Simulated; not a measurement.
# Mn7BiO12: which magnetic order is lowest

A self-consistent run ends on one state, which hangs on the start. Several orders of Mn7BiO12 are therefore started and their energies compared.

Main program and level: unnamed code; PBEsol with U = 4 eV on Mn d; plane-wave spin-polarised DFT, collinear, default PAW files, self-consistent single point.

## Step 1: Set-up

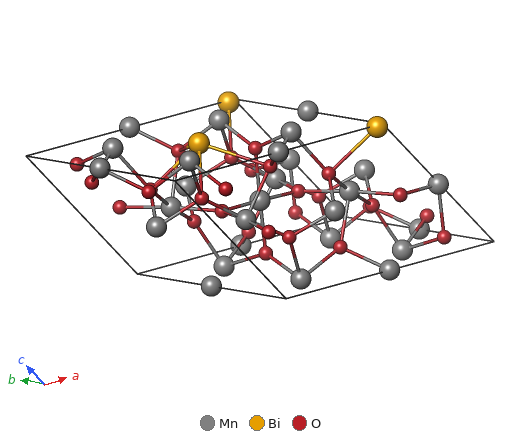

The cell as given, from a free direction (manganese grey, bismuth orange, oxygen red). This picture shows the conventional cell, with its axes. Bonds to atoms that aren't drawn are left out. Some periodic images of atoms are drawn too.

## Step 2: Start 1: ferro +++++++

The first start has every moment pointing the same way.

input.yaml

```yaml
crystal:
  lattice:
    - [5.371688, -3.761209, 0.0]
    - [5.371688, 3.761209, 0.0]
    - [-5.358591, 0.0, 5.424921]
  atoms:
    - { symbol: Mn, position: [0.994469, 0.994469, 0.489726], spin: 4.5 }
    - { symbol: Mn, position: [0.49966, 0.49966, 0.002565], spin: 4.5 }
    - { symbol: Mn, position: [0.503355, 0.503355, 0.502024], spin: 4.5 }
    - { symbol: Mn, position: [0.485788, 0.001857, 0.999121], spin: 4.5 }
    - { symbol: Mn, position: [0.001857, 0.485788, 0.999121], spin: 4.5 }
    - { symbol: Mn, position: [0.499871, 0.002177, 0.497058], spin: 4.5 }
    - { symbol: Mn, position: [0.002177, 0.499871, 0.497058], spin: 4.5 }
    - { symbol: Bi, position: [0.967362, 0.967362, 0.987698] }
    - { symbol: O, position: [0.165046, 0.165046, 0.850303] }
    - { symbol: O, position: [0.810573, 0.810573, 0.487626] }
    - { symbol: O, position: [0.825759, 0.825759, 0.122192] }
    - { symbol: O, position: [0.173695, 0.173695, 0.480966] }
    - { symbol: O, position: [0.3174, 0.6998, 0.837057] }
    - { symbol: O, position: [0.6998, 0.3174, 0.837057] }
    - { symbol: O, position: [0.524315, 0.86998, 0.687392] }
    - { symbol: O, position: [0.86998, 0.524315, 0.687392] }
    - { symbol: O, position: [0.676959, 0.293334, 0.162012] }
    - { symbol: O, position: [0.293334, 0.676959, 0.162012] }
    - { symbol: O, position: [0.500307, 0.139896, 0.328309] }
    - { symbol: O, position: [0.139896, 0.500307, 0.328309] }
magnetization:
  spin_polarized: true
kpoints:
  mp_grid: { grid: [4, 4, 4] }
hamiltonian:
  xc: pbesol
  hubbard:
    sites: [{ species: Mn, l: d, u_eff: 4.0 }]
    projectors: ortho-atomic
scf:
  occupations: { method: fermi_dirac, width: 0.05 }
checkpoint:
  write: ground.run
  compress: false
  write_wavefunctions: false
  write_every: 100000
```

Launch:

```sh
$ dft run input.yaml --threads 16 --pin off --max-ram 30720MiB --backend cpu --events-out ev --progress --plain --runs-dir out
```

Numbers of over 12 decimals in the logs are rounded to 6 here.

What it wrote:

```text
Engine: dft, aarch64-unknown-linux-gnu
Pseudopotentials: kind: paw
Pseudopotential: Mn, paw, valence charge 15, recommended cutoff 420 eV (normal), Mn.paw
Pseudopotential: Bi, paw, valence charge 15, recommended cutoff 420 eV (normal), Bi.paw
Pseudopotential: O, paw, valence charge 6, recommended cutoff 420 eV (normal), O.paw
Functional definition: PBEsol
  exchange = pbesol_x
  correlation = pbesol_c
Crystal: 20 atoms, lattice volume = 219.211 Å³
Basis set: ecut = 420 eV, 4247 PW (Γ)
Bands: 135, of which v1, the nominal top of the filled ones, is band 96 counted from 1 (95 counted from 0)
Symmetry: 2 space group operations
Space group: Cm (ITA 8), of the structure as read, at distance tolerance 6.0e-5 Å
Magnetic group: BNS 8.32 (UNI 39), of the structure as read, at distance tolerance 6.0e-5 Å
k-points: 24 of 64 (time reversal used)
Non-local potential: Mn, projectors of the file, l = 0: 3, l = 1: 2, l = 2: 3, l = 3: 1
Non-local potential: Bi, projectors of the file, l = 0: 2, l = 1: 2, l = 2: 2, l = 3: 2
Non-local potential: O, projectors of the file, l = 0: 2, l = 1: 2, l = 2: 1
PAW form: soft (Blöchl's): semilocal exchange-correlation on the pseudo side does not see the compensation charge
PAW frozen core: Mn, regenerated for the run's functional, and the local potential with it (the file was generated under x = pbe(κ = 0.804, μ = 0.219515), c = pbe(β = 0.066725))
PAW frozen core: Bi, regenerated for the run's functional, and the local potential with it (the file was generated under x = pbe(κ = 0.804, μ = 0.219515), c = pbe(β = 0.066725))
PAW frozen core: O, regenerated for the run's functional, and the local potential with it (the file was generated under x = pbe(κ = 0.804, μ = 0.219515), c = pbe(β = 0.066725))
PAW one-centre angular grid: Mn, 590 points (default); XC on 64 Gauss nodes
PAW one-centre angular grid: Bi, 590 points (default); XC on 64 Gauss nodes
PAW one-centre angular grid: O, 110 points (default); XC on 64 Gauss nodes
Initial density: superposition of atomic densities (chi_scale 0.1, normalization cell, long waves kept (reshape's long-wave potential 0.03 eV rms))
Starting moments: Σ|m| = 31.5 μB on 7 of 20 sites
Initial wavefunctions: pseudopotential atomic-orbital guess
Functional: x = pbesol(κ = 0.804, μ = 0.123457), c = pbesol(β = 0.046)
SCF iter   1: F=—  HF=-46047.296052 eV  |F-HF|=—  |Δ(HF+E_count)|=         —  Δρ=8.90e-2 (↑8.90e-2 ↓8.62e-2)  dr2=6.04e1  dr2_m=8.82e-1  M=28.014 μB ∫|m|=30.396 μB  β_m=0.30  ethr=3.10e-3  ⟨swp⟩=5.6  Hψ=22006  notcnv=0  defer=70
preconditioner: auto → Kerker (q_TF=auto, 2.669 Å⁻¹)  [metal: Δε(μ)=0.004 eV  Ē_g=13.001 eV  σ=0.050 eV  W_gap=0.02  n_scr=78 (ndim 8)  ℏωp=29.2 eV  f_vac=0.000  D(μ)=9.32/eV (n_scr^D=78)]
spin=Collinear: Kerker preconditioning applied to the charge; magnetization (m = ρ↑ − ρ↓) channel mixes plain (no charge-response kernel on spin).
SCF iter   2: F=—  HF=-46040.029021 eV  |F-HF|=—  |Δ(HF+E_count)|=    7.27e0  Δρ=3.32e-2 (↑3.32e-2 ↓3.10e-2)  dr2=6.13e0  dr2_m=9.03e-1  M=28.000 μB ∫|m|=31.345 μB  β_m=1.00  ethr=3.10e-3  ⟨swp⟩=3.0  Hψ=13997  notcnv=0  defer=695
SCF iter   3: F=—  HF=-46041.295596 eV  |F-HF|=—  |Δ(HF+E_count)|=    1.27e0  Δρ=1.84e-2 (↑1.84e-2 ↓1.35e-2)  dr2=2.54e0  dr2_m=4.29e-2  M=28.000 μB ∫|m|=31.513 μB  β_m=1.00  ethr=3.10e-3  ⟨swp⟩=2.8  Hψ=9907  notcnv=0  defer=729
SCF iter   4: F=—  HF=-46041.410635 eV  |F-HF|=—  |Δ(HF+E_count)|=   1.15e-1  Δρ=9.86e-3 (↑9.86e-3 ↓5.09e-3)  dr2=3.45e-1  dr2_m=2.27e-2  M=28.000 μB ∫|m|=31.423 μB  β_m=0.30  ethr=1.32e-3  ⟨swp⟩=3.0  Hψ=12245  notcnv=0  defer=830
SCF iter   5: F=—  HF=-46041.632622 eV  |F-HF|=—  |Δ(HF+E_count)|=   2.22e-1  Δρ=5.99e-3 (↑5.99e-3 ↓3.01e-3)  dr2=1.18e-1  dr2_m=1.47e-2  M=28.000 μB ∫|m|=31.341 μB  β_m=0.30  ethr=1.80e-4  ⟨swp⟩=2.5  Hψ=9927  notcnv=0  defer=837
Mixer restart at iter 5: flushing history
spin-set hold released at iteration 5 (site moments contracting): the magnetisation degrees of freedom join the quasi-Newton model from the next iteration; the mixer history was flushed
SCF iter   6: F=—  HF=-46041.750711 eV  |F-HF|=—  |Δ(HF+E_count)|=   1.18e-1  Δρ=5.68e-3 (↑5.68e-3 ↓2.34e-3)  dr2=9.19e-2  dr2_m=1.65e-2  M=28.000 μB ∫|m|=31.247 μB  β_m=0.65  ethr=6.14e-5  ⟨swp⟩=2.2  Hψ=6632  notcnv=0  defer=837
SCF iter   7: F=—  HF=-46041.917140 eV  |F-HF|=—  |Δ(HF+E_count)|=   1.66e-1  Δρ=2.74e-3 (↑2.14e-3 ↓2.74e-3)  dr2=2.56e-2  dr2_m=4.33e-3  M=28.000 μB ∫|m|=30.924 μB  β_m=0.66  ethr=4.79e-5  ⟨swp⟩=3.4  Hψ=11159  notcnv=0  defer=837
SCF iter   8: F=—  HF=-46041.917975 eV  |F-HF|=—  |Δ(HF+E_count)|=   8.35e-4  Δρ=2.11e-3 (↑2.11e-3 ↓8.11e-4)  dr2=7.66e-3  dr2_m=3.65e-3  M=28.000 μB ∫|m|=30.850 μB  β_m=0.83  ethr=1.34e-5  ⟨swp⟩=2.5  Hψ=11901  notcnv=0  defer=844
SCF iter   9: F=—  HF=-46041.919758 eV  |F-HF|=—  |Δ(HF+E_count)|=   1.78e-3  Δρ=1.31e-3 (↑1.31e-3 ↓3.96e-4)  dr2=4.17e-3  dr2_m=9.76e-4  M=28.000 μB ∫|m|=30.786 μB  β_m=0.68  ethr=3.99e-6  ⟨swp⟩=2.4  Hψ=10910  notcnv=0  defer=839
SCF iter  10: F=—  HF=-46041.919704 eV  |F-HF|=—  |Δ(HF+E_count)|=   5.38e-5  Δρ=2.18e-4 (↑2.18e-4 ↓2.02e-4)  dr2=4.26e-4  dr2_m=4.53e-5  M=28.000 μB ∫|m|=30.746 μB  β_m=0.67  ethr=2.17e-6  ⟨swp⟩=2.3  Hψ=9312  notcnv=0  defer=839
SCF iter  11: F=—  HF=-46041.919653 eV  |F-HF|=—  |Δ(HF+E_count)|=   5.18e-5  Δρ=8.98e-5 (↑8.98e-5 ↓6.92e-5)  dr2=9.86e-5  dr2_m=4.23e-6  M=28.000 μB ∫|m|=30.734 μB  β_m=0.83  ethr=2.22e-7  ⟨swp⟩=2.5  Hψ=8849  notcnv=0  defer=838
SCF iter  12: F=—  HF=-46041.919640 eV  |F-HF|=—  |Δ(HF+E_count)|=   1.29e-5  Δρ=9.00e-5 (↑9.00e-5 ↓5.43e-5)  dr2=4.38e-5  dr2_m=1.64e-6  M=28.000 μB ∫|m|=30.730 μB  β_m=0.74  ethr=5.14e-8  ⟨swp⟩=2.3  Hψ=9125  notcnv=0  defer=838
SCF iter  13: F=—  HF=-46041.919631 eV  |F-HF|=—  |Δ(HF+E_count)|=   8.88e-6  Δρ=3.36e-5 (↑3.36e-5 ↓1.44e-5)  dr2=5.18e-6  dr2_m=6.26e-7  M=28.000 μB ∫|m|=30.730 μB  β_m=0.85  ethr=2.28e-8  ⟨swp⟩=2.0  Hψ=7956  notcnv=0  defer=838
SCF iter  14: F=—  HF=-46041.919631 eV  |F-HF|=—  |Δ(HF+E_count)|=   2.59e-7  Δρ=1.70e-5 (↑1.70e-5 ↓8.12e-6)  dr2=1.56e-6  dr2_m=6.30e-8  M=28.000 μB ∫|m|=30.731 μB  β_m=0.93  ethr=2.70e-9  ⟨swp⟩=2.0  Hψ=8723  notcnv=0  defer=835
SCF iter  15: F=—  HF=-46041.919630 eV  |F-HF|=—  |Δ(HF+E_count)|=   2.07e-7  Δρ=6.61e-6 (↑6.61e-6 ↓4.60e-6)  dr2=2.72e-7  dr2_m=1.28e-8  M=28.000 μB ∫|m|=30.731 μB  β_m=0.89  ethr=8.12e-10  ⟨swp⟩=2.1  Hψ=8440  notcnv=0  defer=835
SCF iter  16: F=-46041.919630 eV  HF=-46041.919630 eV  |F-HF|=4.49e-8  |Δ(HF+E_count)|=   3.66e-8  Δρ=3.44e-6 (↑3.44e-6 ↓2.44e-6)  dr2=5.62e-8  dr2_m=3.79e-9  M=28.000 μB ∫|m|=30.732 μB  ethr=5.21e-11  ⟨swp⟩=2.7  Hψ=12268  notcnv=0
SCF 1 converged in 16 iterations: F = -46041.919630 eV  dr2 = 5.62e-8
  greatest PAW one-centre occupation: 1.002 electrons in one spin orbital (limit 2), on the Mn atom at site 5 (counted from 0), in its partial waves of l = 1
SCF converged after 16 iterations
Magnetization: 28.0000 μB (110.0000 up, 82.0000 down)
Absolute magnetization: 30.7814 μB (∫|ρ↑−ρ↓|, with the PAW one-centre terms)
Spin contamination: 0.9456 ħ² per cell (⟨S²⟩ above its minimum at these occupations)
Per-site moments (μB) at R_I (Å): [(3.557647, 0.807938), (3.522520, 0.808436), (3.517189, 0.804420), (3.468225, 0.801657), (3.468225, 0.801657), (3.506831, 0.805721), (3.506831, 0.805721), (0.021585, 0.972562), (-0.102459, 0.807938), (-0.097918, 0.810333), (-0.093405, 0.825004), (-0.103836, 0.813865), (-0.088090, 0.801657), (-0.088090, 0.801657), (-0.092979, 0.813239), (-0.092979, 0.813239), (-0.086547, 0.809480), (-0.086547, 0.809480), (-0.091534, 0.804420), (-0.091534, 0.804420)]
Free energy (F): -46041.919630 eV
Harris-Foulkes:  -46041.919630 eV  (|F-HF|=4.49e-8)
Internal energy: -46041.895211 eV  (E = F + TS)
E sigma→0 (E₀):  -46041.907420 eV
Entropy (-TS):   -0.024420 eV (-1.221 meV/atom)
Fermi energy:    11.091112 eV
--- Per-component energies (eV) ---
  E_band       = -2096.250212
  E_kinetic    = 4460.093862
  E_local      = -19383.078598  (includes V_loc(G=0)·N_el)
  E_nonlocal   = 2876.786772
  E_hartree    = 7525.706080
  E_xc         = -1796.880223
  E_vxc        = -2257.972230  (∫ρ·V_xc dr)
  E_hubbard    = 10.591137  (on-site DFT+U / exact-exchange correction)
  E_vhub       = -50.618605  (the Hubbard potential's part of the band-sum identity)
  E_paw        = -21232.130119  (= ΣΔE_a)
  E_vpaw       = -2792.906766  (= ΣTr[D̂ρ^β])
  E_aug_tail   = 0.028468  (compensation charges beyond the density's cutoff)
  E_ewald      = -18504.713349
  E_core_change = 1.700759  (= ΣΔE_core)
  E_smearing   = -0.024420  (= −TS)
  E_closure    = 0.000000  (closes the sum)
  Σ components = -46041.919630   (vs F -46041.919630, Δ=0.00e0)
Occupation matrices written to <dir>
```

It took 19 s on 16 threads of Arm Neoverse V2, shared host; peak memory 3.1 GiB; 4.4 min of CPU time.

Site moment by atom:

| atom | site moment (μB) |
| --- | --- |
| Mn1 | 3.56 |
| Mn2 | 3.52 |
| Mn3 | 3.52 |
| Mn4 | 3.47 |
| Mn5 | 3.47 |
| Mn6 | 3.51 |
| Mn7 | 3.51 |
| Bi8 | 0.02 |
| O9 | -0.10 |
| O10 | -0.10 |
| O11 | -0.09 |
| O12 | -0.10 |
| O13 | -0.09 |
| O14 | -0.09 |
| O15 | -0.09 |
| O16 | -0.09 |
| O17 | -0.09 |
| O18 | -0.09 |
| O19 | -0.09 |
| O20 | -0.09 |

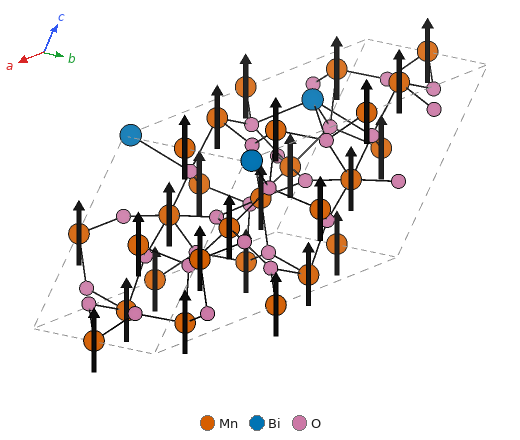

Site moment as arrows, the longest 3.56 μB. Up and down stand for the sign. Arrows give size and sign along the axis of quantisation, drawn up and down the page. Bonds to atoms that aren't drawn are left out. Some periodic images of atoms are drawn too.

The run ends ferromagnetic, with moments up to 3.56 μB.

(Continued in part 2 of 3.)

[Logs and program files are shortened in this print: banners, set-up blocks, solver, clock and traceback lines can be left out without a mark of their own.]

[Logs are printed without paths, hosts, clocks, repeated set-up lines and the standing remarks that a program may print on its own settings, such as how far it seeks lower states.]

[Hosts, paths, dates, database ids (printed as entryN), source tags and the programs' standing remarks are cut or masked in the printed files.]

[Where a cell is said to come from a database of computed structures, the database is the Materials Project.]
